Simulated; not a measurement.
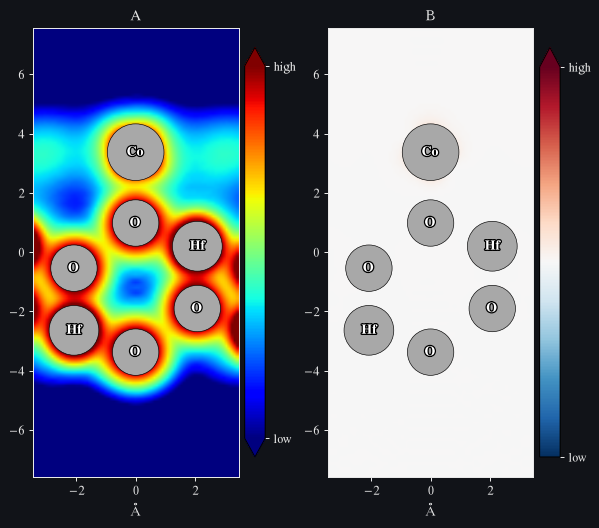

Hf2CoO4 (slab): 2 fields on the (110) plane of the calculation cell, a cut from vacuum to vacuum, with unlabelled colour scales. Grey discs cover the atomic cores.

A point of a scan over the structure, not its minimum; not relaxed (largest force 0.6 eV/Å); the SCF solution may not be the lowest one; PAW files of the earlier set (soft_1); spin-polarised.

Computed with DFT PBE, scalar-relativistic, plane waves, PAW.

The panels show spin density and valence pseudo-density in some order. Assign them.

Answer. Panel A: valence pseudo-density. Panel B: spin density (confined to the magnetic sites and close to zero elsewhere). From the grid: Hf–O (2.10 Å): the density is about 0.69 e/Å³ at the midpoint. Co–O (2.39 Å): ρ is about 0.21 e/Å³ halfway.

The PBE single point behind this (7 atoms in its input) needed 2.3 min (wall time) on 2 threads of Intel Xeon 6975P-C (Granite Rapids), with a peak memory of 1.9 GiB. The host was shared, and the program was a development build.
